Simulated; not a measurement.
# Single-point calculation, with input and output: HfOs

- system: HfOs (2 atoms in the cell)
- method: DFT PBEsol, scalar-relativistic, plane waves, PAW, no spin polarisation

The structure derives from an entry of the Crystallography Open Database. It belongs to a series of runs on one base structure; here: strain -0.015 along x and y, -0.015 along z, atoms carried along. Figures and captions count atoms from 1; the log counts them from 0 in places.

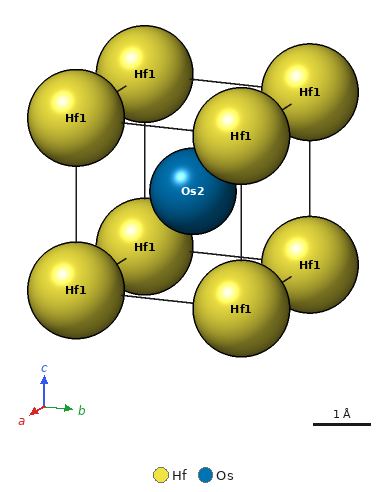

Fig. 1: The structure as given in the input (spheres-only view of the cell of the calculation, seen slightly off an axis; atoms are numbered from 1 in the order of the input). An atom can appear more than once, as a periodic image.

### Input
```yaml
crystal:
  lattice:
    - [3.190415, 0.0, 0.0]
    - [0.0, 3.190415, 0.0]
    - [0.0, 0.0, 3.190415]
  atoms:
    - { symbol: Hf, position: [0.0, 0.0, 0.0] }
    - { symbol: Os, position: [0.5, 0.5, 0.5] }
basis:
  ecutwfc: 420
kpoints:
  mp_grid: { grid: [14, 14, 14] }
hamiltonian:
  xc: pbesol
scf:
  occupations: { method: gaussian, width: 0.15 }
output:
  forces: true
  stress: true
  eigenvalues: true
  write_density: true
  write_potential: true
  elf: true
  volumetric_format: npy
```

Run as:
```bash
dft run input.yaml --threads 1 --pin off --max-ram 2560MiB --backend cpu --events-out ev --progress --plain --runs-dir out
```

### The program's output
```
Engine: dft, aarch64-unknown-linux-gnu
Pseudopotentials: kind: paw
Pseudopotential: Hf, paw, valence charge 26, recommended cutoff 420 eV (normal), Hf.paw
Pseudopotential: Os, paw, valence charge 16, recommended cutoff 420 eV (normal), Os.paw
Functional definition: PBEsol
  exchange = pbesol_x
  correlation = pbesol_c
Crystal: 2 atoms, lattice volume = 32.474 Å³
Basis set: ecut = 420 eV, 619 PW (Γ), exchange–correlation on 48×48×48 points (8 copies of the dense FFT grid, shifted against one another)
Bands: 26, of which v1, the nominal top of the filled ones, is band 21 counted from 1 (20 counted from 0)
Symmetry: 48 space group operations
Space group: Pm-3m (ITA 221), of the structure as read, at distance tolerance 3.2e-5 Å
k-points: 120 of 2744
Non-local potential: Hf, projectors of the file, l = 0: 3, l = 1: 2, l = 2: 2, l = 3: 3
Non-local potential: Os, projectors of the file, l = 0: 3, l = 1: 2, l = 2: 2, l = 3: 1
PAW form: soft (Blöchl's): semilocal exchange-correlation on the pseudo side does not see the compensation charge
PAW frozen core: Hf, regenerated for the run's functional, and the local potential with it (the file was generated under x = pbe(κ = 0.804, μ = 0.2195149727645171), c = pbe(β = 0.06672455060314922))
PAW frozen core: Os, regenerated for the run's functional, and the local potential with it (the file was generated under x = pbe(κ = 0.804, μ = 0.2195149727645171), c = pbe(β = 0.06672455060314922))
PAW one-centre angular grid: Hf, 590 points (default); XC on 64 Gauss nodes
PAW one-centre angular grid: Os, 590 points (default); XC on 64 Gauss nodes
Initial density: superposition of atomic densities (neutral atoms: chi_scale 0, normalization atom), corrected by the library's trained network
Initial wavefunctions: pseudopotential atomic-orbital guess
Functional: x = pbesol(κ = 0.804, μ = 0.12345679012345678), c = pbesol(β = 0.046)
SCF iter   1: F=—  HF=-26850.366300 eV  |F-HF|=—  |Δ(HF+E_count)|=         —  Δρ=9.45e-3  dr2=5.79e-2  ethr=1.77e-3  ⟨swp⟩=4.5  Hψ=11035  notcnv=0
preconditioner: auto → Kerker (q_TF=auto, 2.848 Å⁻¹)  [metal: Δε(μ)=0.041 eV  Ē_g=15.276 eV  σ=0.150 eV  W_gap=0.15  n_scr=18 (ndim 8)  ℏωp=36.9 eV  f_vac=0.000  D(μ)=0.25/eV (n_scr^D=0)]
SCF iter   2: F=—  HF=-26850.360555 eV  |F-HF|=—  |Δ(HF+E_count)|=   5.74e-3  Δρ=5.53e-3  dr2=2.09e-2  ethr=1.38e-4  ⟨swp⟩=1.0  Hψ=4080  notcnv=0
SCF iter   3: F=—  HF=-26850.357216 eV  |F-HF|=—  |Δ(HF+E_count)|=   3.34e-3  Δρ=8.66e-4  dr2=2.57e-4  ethr=4.98e-5  ⟨swp⟩=2.0  Hψ=3459  notcnv=0  defer=6
SCF iter   4: F=—  HF=-26850.357185 eV  |F-HF|=—  |Δ(HF+E_count)|=   3.15e-5  Δρ=2.08e-4  dr2=2.36e-5  ethr=6.12e-7  ⟨swp⟩=2.1  Hψ=4813  notcnv=0  defer=6
SCF iter   5: F=—  HF=-26850.357140 eV  |F-HF|=—  |Δ(HF+E_count)|=   4.53e-5  Δρ=1.41e-4  dr2=2.71e-6  ethr=5.61e-8  ⟨swp⟩=2.8  Hψ=5611  notcnv=0  defer=6
SCF iter   6: F=—  HF=-26850.357121 eV  |F-HF|=—  |Δ(HF+E_count)|=   1.83e-5  Δρ=2.71e-5  dr2=1.21e-7  ethr=6.45e-9  ⟨swp⟩=2.0  Hψ=4697  notcnv=0  defer=6
SCF iter   7: F=-26850.357121 eV  HF=-26850.357121 eV  |F-HF|=5.36e-9  |Δ(HF+E_count)|=   6.29e-9  Δρ=4.59e-6  dr2=3.40e-9  ethr=2.38e-10  ⟨swp⟩=10.2  Hψ=20231  notcnv=0
SCF 1 converged in 7 iterations: F = -26850.357121 eV  dr2 = 3.40e-9
  greatest PAW one-centre occupation: 1.000 electrons in one spin orbital (limit 2), on the Os atom at site 1 (counted from 0), in its partial waves of l = 0
SCF converged after 7 iterations
Free energy (F): -26850.357121 eV
Harris-Foulkes:  -26850.357121 eV  (|F-HF|=5.36e-9)
Internal energy: -26850.354492 eV  (E = F + TS)
E sigma→0 (E₀):  -26850.355807 eV
Entropy (-TS):   -0.002629 eV (-1.315 meV/atom)
Fermi energy:    24.826333 eV
--- Per-component energies (eV) ---
  E_band       = 91.870751
  E_kinetic    = 992.807589
  E_local      = -5446.811870  (includes V_loc(G=0)·N_el)
  E_nonlocal   = -1235.678660
  E_hartree    = 2565.968884
  E_xc         = -565.507194
  E_vxc        = -553.020546  (∫ρ·V_xc dr)
  E_paw        = -15689.394017  (= ΣΔE_a)
  E_vpaw       = 1202.638739  (= ΣTr[D̂ρ^β])
  E_aug_tail   = -0.000056  (compensation charges beyond the density's cutoff)
  E_ewald      = -7473.238193
  E_core_change = 1.499025  (= ΣΔE_core)
  E_smearing   = -0.002629  (= −TS)
  E_closure    = 0.000000  (closes the sum)
  Σ components = -26850.357121   (vs F -26850.357121, Δ=0.00e0)
--- Forces (eV/Å), atoms counted from 1 ---
  atom   1  Hf    -0.00000000     0.00000000    -0.00000000
  atom   2  Os     0.00000000     0.00000000     0.00000000
  max |Σ_I F_I| component: 4.21e-30 eV/Å
--- Stress (GPa, compression-positive) ---
        8.089349       0.000000      -0.000000
        0.000000       8.089349       0.000000
        0.000000       0.000000       8.089349
  P = ⅓ Tr σ = 8.0893 GPa (80.893 kbar)
--- Band table (eV; the first three rows and the last of 120) ---
  k-point 0: bands = ["-61.1122", "-36.7430", "-20.5263", "-20.5263", "-20.5263", "-5.3113", "-5.3113", "-5.3113", "13.3402", "13.3402", "13.3402", "13.3550", "13.3550", "13.3550", "13.3670", "15.5950", "19.1821", "19.1821", "23.1926", "23.1926", "23.1926", "27.4558", "27.4558", "31.2423", "31.2423", "31.2423"]
  k-point 1: bands = ["-61.1120", "-36.7421", "-20.5311", "-20.5257", "-20.5257", "-5.3367", "-5.3110", "-5.3110", "13.3382", "13.3409", "13.3409", "13.3522", "13.3552", "13.3552", "13.3658", "15.7202", "19.2413", "19.2787", "23.1763", "23.1763", "23.2327", "27.2822", "27.5111", "30.5258", "30.5258", "31.1387"]
  k-point 2: bands = ["-61.1115", "-36.7397", "-20.5445", "-20.5238", "-20.5238", "-5.4072", "-5.3100", "-5.3100", "13.3327", "13.3421", "13.3421", "13.3447", "13.3566", "13.3566", "13.3624", "16.0870", "19.4163", "19.5504", "23.1350", "23.1350", "23.3492", "26.8040", "27.6441", "29.4020", "29.4020", "30.8494"]
  k-point 119: bands = ["-61.1021", "-36.6839", "-20.6095", "-20.6095", "-20.6095", "-5.6953", "-5.6953", "-5.6953", "13.3289", "13.3356", "13.3356", "13.3356", "13.3732", "13.3732", "13.3732", "21.5752", "21.5752", "21.5752", "22.6866", "22.6866", "22.6866", "25.5600", "25.5600", "29.4538", "31.4951", "31.4951"]
```

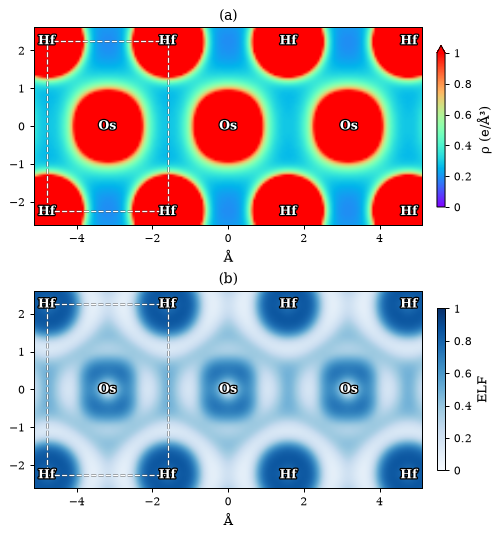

Fig. 2: (a) valence charge density (pseudo); (b) ELF on the (101) plane of the conventional cell. Hf–Os (2.76 Å): ρ is about 0.38 e/Å³ halfway; the ELF is about 0.30 at the midpoint; no localised pair between them. Away from the nuclei the density in this plane falls to 0.19 e/Å³ at its lowest. The strong features right at Hf and Os lie inside the PAW spheres (semicore, d or f shells) and say nothing about bonding. In a PAW calculation such maps are meaningful between the atoms, not at the nuclei.

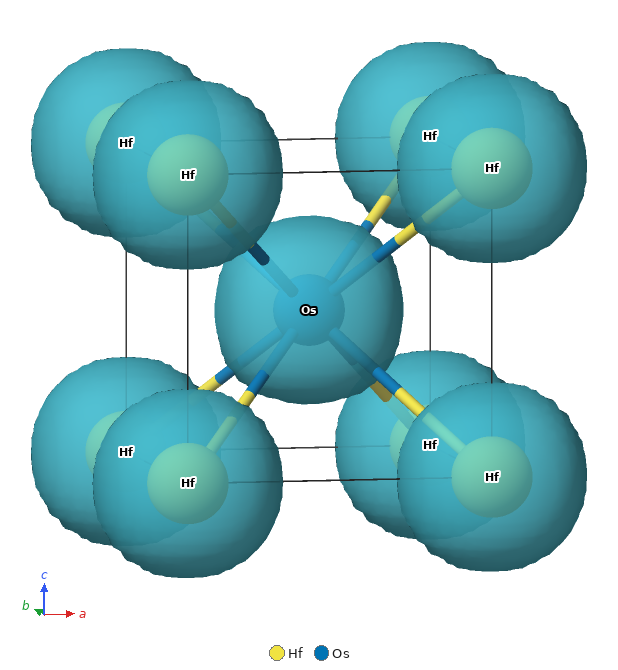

Fig. 3: Isosurface of the valence charge density (pseudo) at 0.8 e/Å³ (cyan), seen slightly off an axis. Sticks mark near contacts. The outline is the cell set on symmetry axes. At this value the density breaks into separate islands; it holds about 80 % of the electrons treated as valence (semicore included). It is pinched off along the Hf–Os (2.76 Å) contacts. On the grid the lowest density along these lines, outside the cores, is 0.36 e/Å³ (Hf–Os, 2.76 Å).

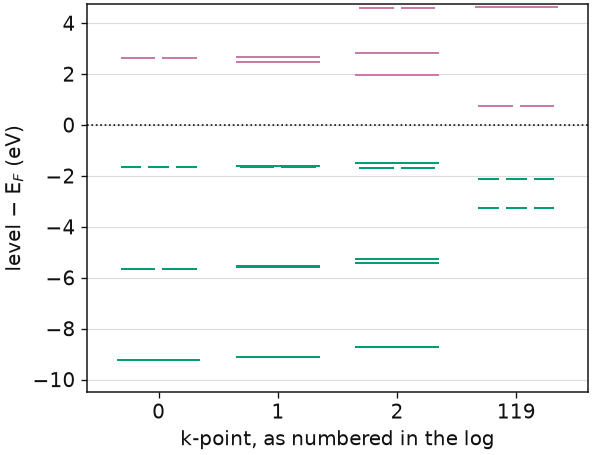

Fig. 4: Kohn–Sham levels near the Fermi level (dotted) at the few k-points that the log prints; levels within 0.02 eV of each other stand side by side. The system is metallic on the full mesh.

### Results in brief

| quantity | value |
| --- | --- |
| outcome | converged |
| space group (tolerance 0.01 Å) | Pm-3m (221) |
| electrons treated | 42 |
| free energy | −26850.3571 eV |
| Fermi energy | 24.826 eV |
| gap on the k-point mesh | none (metallic) |
| pressure | 8.09 GPa |
| largest force (length of the vector) | under 0.001 eV/Å |
| hardware | 1 thread of Arm Neoverse V1, 24 GiB of memory available, shared host |
| wall time | 7.5 s |
| peak memory | 0.38 GiB |

### Remarks

Spin–orbit coupling is left out, which matters for Hf and Os. The cell is under a pressure of 8.1 GPa at this level, so it is not at its equilibrium volume.
